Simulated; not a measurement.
# TiI₄: crystal structure

TiI₄, monoclinic, space group C2/c (No. 15); a = 13.819 Å, b = 8.404 Å, c = 6.960 Å and β = 90.7°. The picture shows the structure after relaxing cell and atoms with r²SCAN.

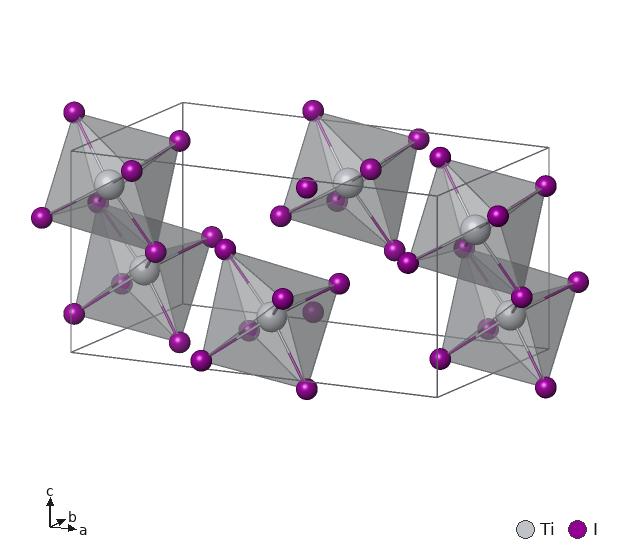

The Ti atoms sit inside the shaded polyhedra. The frame is the conventional cell. Atoms beyond the cell are drawn where they complete the neighbours of those inside.

Each Ti has six I neighbours, four at 2.59–2.76 Å and two at 2.97 Å, at the corners of a distorted octahedron. The TiI₆ octahedra share edges with one another. The bonds drawn link the atoms into chains.

The conventional cell holds 4 formula units in 808.3 Å³, which makes a density of 4.56 g/cm³. Whether TiI₄ takes this structure at room conditions isn't tested here.

Cost of the run (cell relaxation, r2SCAN, TiI4, 10 atoms, k-mesh 4×4×4, cutoff 500 eV): 4.9 min of wall time on 4 threads of Arm Neoverse N1, shared host.
